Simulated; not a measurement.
## Run report: CH5BOSi, single-point calculation

- system: CH5BOSi, SMILES O[SiH]1BC1
- method: RKS r2SCAN/x2c-TZVPPall

Some settings of this run were made unusual or wrong on purpose. The geometry comes from this level: PBE0-D4/def2-TZVP.

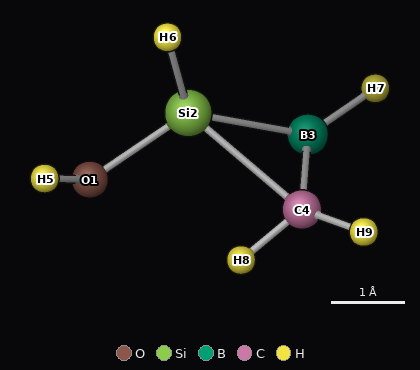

The structure (ball-and-stick view, seen at a tilt; atoms are numbered from 1 in the order of the input).

**Input file**
```yaml
crystal:
  periodic: [false, false, false]
  atoms:
    - {symbol: O, position_ang: [-0.886258, 0.739370, -1.600135]}
    - {symbol: Si, position_ang: [0.255873, 0.717457, -0.418695]}
    - {symbol: B, position_ang: [1.215548, -0.797793, 0.157191]}
    - {symbol: C, position_ang: [-0.142924, -0.948338, 0.725299]}
    - {symbol: H, position_ang: [-1.539712, 1.439831, -1.554434]}
    - {symbol: H, position_ang: [0.321380, 2.085969, 0.167870]}
    - {symbol: H, position_ang: [2.275083, -1.047142, 0.631495]}
    - {symbol: H, position_ang: [-1.073230, -0.907614, 0.146367]}
    - {symbol: H, position_ang: [-0.337262, -1.328042, 1.727841]}
basis:
  gaussian: {orbitals: x2c-TZVPPall, final_grid: {core_spheres: 1, valence_spheres: 1, degree: 5}}
hamiltonian: {xc: {name: r2SCAN}}
accuracy: high
```

Hardware: 2 threads of Arm Neoverse V2, 23 GiB of memory available, shared host.

Launched with:
```bash
dft run in.yaml --threads 2 --pin off --events-out ev --progress --plain --max-ram 4352MiB
```

**The program's output**
```
Functional definition: r2SCAN
  name "r2SCAN"
  cite "Furness, Kaplan, Ning, Perdew & Sun, J. Phys. Chem. Lett. 11, 8208 (2020) doi:10.1021/acs.jpclett.0c02405"
  cite "Furness, Kaplan, Ning, Perdew & Sun, J. Phys. Chem. Lett. 11, 9248 (2020) doi:10.1021/acs.jpclett.0c03077"
  parent r2scan
  parameter k0 = 0.174
  parameter k1 = 0.065
  parameter a1 = 4.9479
  exchange = r2scan_x(k0 = k0, k1 = k1, a1 = a1)
  correlation = r2scan_c
3553 factors; integrals over basis functions are off by at most 5.3e-9 eV
mean field evaluation 1: about -11722.9797 eV, gradient 7.9e1 eV
mean field evaluation 2: about -11689.4703 eV, gradient 1.3e2 eV
mean field evaluation 4: about -11735.9858 eV, gradient 7.1e0 eV
mean field evaluation 8: about -11696.9874 eV, gradient 1.9e2 eV
mean field evaluation 16: about -11712.6380 eV, gradient 1.8e-1 eV
mean field evaluation 32: about -11712.6381 eV, gradient 4.3e-6 eV
mean field -11712.63814094 eV, -430.4315125684 hartree, gradient 5.1e-8 eV, S^2 0.000000; 0 other end points of the search recorded, 0 dependent functions left out
reference -11712.63814473 eV, -430.4315127074 hartree; 19, 19 occupied and 186, 186 virtual orbitals, 3553 factors
Total energy: -11712.63814473 eV, -430.4315127074 hartree
Relativity: scalar
```

**What the run reported**

| quantity | value |
| --- | --- |
| outcome | converged |
| total energy | −11712.6381 eV |
| SCF solution under orbital rotations | stable |
| wall time | 12 s (CPU time 23 s) |
| peak memory | 0.94 GiB |

A setting was made wrong on purpose: grid. The run converged all the same; its numbers are those of the faulty input and shouldn't be used.
